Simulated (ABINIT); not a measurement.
# Quasiparticle gap of CaF2 (Fluorite) in ABINIT, part 3 of 3

How does a plane-wave GW calculation on CaF2 (Fluorite) run from the first input to the gap?

ABINIT 10.8.3; PBE and many-body steps on it, plane waves. Known limits of the many-body steps: not at the basis limit; coarse k mesh.

So far. Step 4 (Empty states on the mesh, 4×4×4 mesh, 86 bands): On this mesh the gap is 7.332 eV. Step 5 (Screening, 4×4×4 mesh, 78 bands, screening to 136.1 eV): Local fields lower ε∞ by 7 %. On a Γ-centred mesh this coarse the value itself is usually too large, while a short band sum pulls it down.

## (6) Self-energy, 4×4×4 mesh, 78 bands, screening to 136.1 eV

The self-energy is evaluated for the states that the input lists, and the levels follow from it, in one-shot runs by the linearised quasiparticle equation.

This step: G0W0 on PBE, plane waves, norm-conserving pseudopotentials.

run.abi

```
acell 3*1.0 Angstrom
rprim 
  -0.000000000000 2.731000000000 2.731000000000
  2.731000000000 0.000000000000 2.731000000000
  2.731000000000 2.731000000000 -0.000000000000
ntypat 2
znucl 20 9
natom 3
typat 1 2 2
xred 
  0.000000000000 0.000000000000 0.000000000000
  0.250000000000 0.250000000000 0.250000000000
  0.750000000000 0.750000000000 0.750000000000
pp_dirpath "pseudos"
pseudos "Ca.upf, F.upf"
ecut 36
ngkpt 4 4 4
nshiftk 1
shiftk 0 0 0
kptopt 1
chksymbreak 0
istwfk *1
occopt 1
irdwfk 1
optdriver 4
nband 78
gwcalctyp 0
ecutsigx 36
symsigma 1
nkptgw 2
kptgw 
  0.5000000000 0.5000000000 0.0000000000
  0.0000000000 0.0000000000 0.0000000000
bdgw 
  10 14
  10 15
ecuteps 5
irdscr 1
ppmodel 1
indata_prefix "in"
outdata_prefix "out"
tmpdata_prefix "tmp"
```

Command:

```console
$ OMP_NUM_THREADS=1 mpirun -n 4 abinit run.abi > log
```

Numbers of over 12 decimals in the logs are rounded to 6 here.

The program printed:

```text
.Version 10.8.3 of ABINIT. v10.8.2 released Aug 2026.

 Symmetries : space group Fm -3 m (#225); Bravais cF (face-center cubic)
[... echo of the input left out ...]
== DATASET  1 ==================================================================
-   mpi_nproc: 4, omp_nthreads: 1 (-1 if OMP is not activated)

--- !DatasetInfo
iteration_state: {dtset: 1, }
dimensions: {natom: 3, nkpt: 8, mband: 78, nsppol: 1, nspinor: 1, nspden: 1, mpw: 2874, }
cutoff_energies: {ecut:  36.0, pawecutdg:  -1.0, }
electrons: {nelect:   2.40000000E+01, charge:   0.00000000E+00, occopt:   1.00000000E+00, tsmear:   1.00000000E-02, }

 SIGMA: Calculation of the GW corrections

 Based on a program developped by R.W. Godby, V. Olevano, G. Onida, and L. Reining.
 Incorporated in ABINIT by V. Olevano, G.-M. Rignanese, and M. Torrent.
.Using double precision arithmetic ; gwpc =  8

[... cell and pseudopotentials left out ...]
--------------------------------------------------------------------------------

 ==== K-mesh for the wavefunctions ====
 Number of points in the irreducible wedge :     8
[... list of points left out ...]
 Together with 48 symmetry operations and time-reversal symmetry
 yields    64 points in the full Brillouin Zone.

 ==== Q-mesh for screening function ====
 Number of points in the irreducible wedge :     8
[... list of points left out ...]
 Together with 48 symmetry operations and time-reversal symmetry
 yields    64 points in the full Brillouin Zone.

 vcoul_init : cutoff-mode = AUXILIARY_FUNCTION
 q-points for optical limit:   1
     1)      0.000010    0.000020    0.000030
 setmesh: FFT mesh size selected  =    40x   40x   40
          total number of points  =        64000

 Number of electrons calculated from density =   24.0000; Expected =   24.0000
 average of density, n =  0.087301
 r_s =    1.3984
 omega_plasma =   28.5013 [eV]

 === KS Band Gaps ===
  >>>> For spin  1
   Minimum direct gap =   7.5850 [eV], located at k-point      :   0.0000  0.0000  0.0000
   Fundamental gap    =   7.3322 [eV], Top of valence bands at :   0.5000  0.5000  0.0000
                                       Bottom of conduction at :   0.0000  0.0000  0.0000
 SIGMA fundamental parameters:
 PLASMON POLE MODEL  1
 number of plane-waves for SigmaX                 2741
 number of plane-waves for SigmaC and W            137
 number of plane-waves for wavefunctions          2741
 number of bands                                    78
 number of independent spin polarizations            1
 number of spinorial components                      1
 number of k-points in IBZ                           8
 number of q-points in IBZ                           8
 number of symmetry operations                      48
 number of k-points in BZ                           64
 number of q-points in BZ                           64
 number of frequencies for dSigma/dE                 9
 frequency step for dSigma/dE [eV]                0.25
 number of omega for Sigma on real axis              0
 max omega for Sigma on real axis  [eV]           0.00
 zcut for avoiding poles [eV]                     0.10

 EPSILON^-1 parameters (SCR file):
 dimension of the eps^-1 matrix on file            137
 dimension of the eps^-1 matrix used               137
 number of plane-waves for wavefunctions          2741
 number of bands                                    78
 number of q-points in IBZ                           8
 number of frequencies                               2
 number of real frequencies                          1
 number of imag frequencies                          1

 matrix elements of self-energy operator (all in [eV])

 Perturbative Calculation

--- !SelfEnergy_ee
iteration_state: {dtset: 1, }
kpoint     : [   0.500,    0.500,    0.000, ]
spin       : 1
KS_gap     :    8.145
QP_gap     :   12.556
Delta_QP_KS:    4.411
data: !SigmaeeData |
     Band     E0 <VxcDFT>   SigX SigC(E0)      Z dSigC/dE  Sig(E)    E-E0       E
       10   0.851 -22.573 -30.056   5.074   0.819  -0.221 -24.546  -1.973  -1.122
       11   0.851 -22.573 -30.056   5.074   0.819  -0.221 -24.546  -1.973  -1.122
       12   1.210 -23.182 -30.691   5.162   0.819  -0.222 -25.104  -1.922  -0.712
       13   9.354 -13.312  -7.380  -3.099   0.879  -0.138 -10.822   2.490  11.844
       14  10.751 -15.901  -8.397  -3.635   0.875  -0.143 -12.515   3.386  14.137

--- !SelfEnergy_ee
iteration_state: {dtset: 1, }
kpoint     : [   0.000,    0.000,    0.000, ]
spin       : 1
KS_gap     :    7.585
QP_gap     :   10.560
Delta_QP_KS:    2.975
data: !SigmaeeData |
     Band     E0 <VxcDFT>   SigX SigC(E0)      Z dSigC/dE  Sig(E)    E-E0       E
       10   0.957 -22.744 -30.279   5.103   0.819  -0.221 -24.736  -1.993  -1.036
       11   0.957 -22.744 -30.279   5.103   0.819  -0.221 -24.736  -1.993  -1.036
       12   0.957 -22.744 -30.279   5.103   0.819  -0.221 -24.736  -1.993  -1.036
       13   8.542  -9.286  -5.096  -3.089   0.892  -0.121  -8.304   0.982   9.524
       14  10.399 -14.763  -7.258  -3.683   0.876  -0.141 -11.413   3.350  13.749
       15  10.399 -14.763  -7.258  -3.683   0.876  -0.141 -11.413   3.350  13.749

== END DATASET(S) ==============================================================
================================================================================

 -outvars: echo values of variables after computation  --------
           etotal      0.0000000000E+00
            nband          78
             nkpt           8
          spgroup         225
 [... the other variables as echoed above ...]

 Calculation completed.
```

The job ended after 6.2 s (4 MPI ranks of Intel Xeon 6975P-C (Granite Rapids), shared host; peak memory 0.63 GiB; 22 s of CPU time).

This step gave:

```yaml
g0w0_gap_on_the_points_computed: 10.24 eV
starting_gap_on_the_mesh: 7.332 eV
k_of_the_valence_top: 0.5, 0.5, 0
k_of_the_conduction_bottom: 0, 0, 0
z_at_the_valence_top: 0.819
z_at_the_conduction_bottom: 0.892
least_direct_g0w0_gap_on_the_computed_points: 10.56 eV
```

The gap on the mesh goes from 7.33 eV to 10.24 eV, a correction of +2.90 eV.

Limits: finite bands, cutoff and mesh; coarse k mesh. v1 is the top filled band, c1 the lowest empty one. The levels before and after the correction (eV, zero at the valence-band top of each column):

|  | conduction bottom | valence top |
| --- | --- | --- |
| Kohn-Sham | 7.33 | 0.00 |
| G0W0 | 10.24 | 0.00 |

|  | level | energy (eV) |
| --- | --- | --- |
| Kohn-Sham | (0.5 0.5 0) v3-v2 | -0.358 |
| Kohn-Sham | (0.5 0.5 0) v1 | 0.000 |
| Kohn-Sham | (0.5 0.5 0) c1 | 8.145 |
| Kohn-Sham | (0.5 0.5 0) c2 | 9.541 |
| Kohn-Sham | Γ v3-v1 | -0.253 |
| Kohn-Sham | Γ c1 | 7.332 |
| Kohn-Sham | Γ c2-c3 | 9.190 |
| G0W0 | (0.5 0.5 0) v3-v2 | -0.410 |
| G0W0 | (0.5 0.5 0) v1 | 0.000 |
| G0W0 | (0.5 0.5 0) c1 | 12.556 |
| G0W0 | (0.5 0.5 0) c2 | 14.849 |
| G0W0 | Γ v3-v1 | -0.324 |
| G0W0 | Γ c1 | 10.236 |
| G0W0 | Γ c2-c3 | 14.461 |

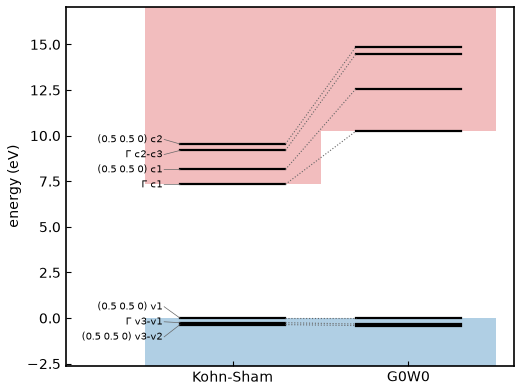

Levels before and after the correction. Shaded: valence and conduction bands.

## (7) Where the time went

Times are wall times on 4 MPI ranks of Intel Xeon 6975P-C (Granite Rapids), shared host, good to a factor of about two.

| step | time | share | memory (GiB) |
| --- | --- | --- | --- |
| ground state | 11 s | 14 % | 0.32 |
| bands along the symmetry lines | 13 s | 16 % | 0.31 |
| empty states on the mesh | 32 s | 40 % | 2.0 |
| screening | 18 s | 23 % | 0.68 |
| self-energy | 6.2 s | 8 % | 0.63 |

## (8) Results

```json
{
  "PBE gap": "7.33 eV, indirect",
  "G0W0 gap on the mesh": "10.24 eV",
  "GW settings": "4×4×4 mesh, 78 bands, screening to 136.1 eV, Godby-Needs plasmon pole",
  "known limits": "not at the basis limit; coarse k mesh"
}
```

What this shows: G0W0 moves the gap on the mesh from 7.33 eV to 10.24 eV (+2.90 eV), with Z of 0.82 and 0.89 at the edges. Local fields lower the RPA ε∞ on this mesh from 2.36 to 2.18; a Γ-centred mesh this coarse tends to raise both, most where the direct gap is narrow, while a short band sum lowers them. Only 2 of the mesh's irreducible points were corrected, so a valley elsewhere could overtake. The dearest step here is «empty states on the mesh». Bands and cutoff are finite, so the gap is not at the basis limit. The miss can reach some tenths of an eV and take either sign; the mesh is an error of its own. In the G0W0 run levels were corrected at 2 k points alone, so a gap called «on the mesh» is the least over those, and an edge elsewhere would be missed. The 4×4×4 mesh is coarse for this cell, which bears on the long-range parts of exchange and screening.

[Paths, hosts, dates, memory and timing lines, banners, echoed tables and standing remarks are left out of the program output.]

[Logs are printed without paths, hosts, clocks, repeated set-up lines and the standing remarks that a program may print on its own settings, such as how far it seeks lower states.]

[Runs of the session that timed out or met a known fault of the program may be left out.]

[Hosts, paths, dates, database ids (printed as entryN), source tags and the programs' standing remarks are cut or masked in the printed files.]

[G0W0 gaps are taken among the corrected bands and points alone; a level outside them can change the order at an edge.]

[Where the unnamed code stands beside ABINIT at settings called matched, ABINIT's density can come from a denser mesh and the files from another edition; pairs whose starting gaps differed by over 0.03 eV were left out, so agreement reads better than it is.]
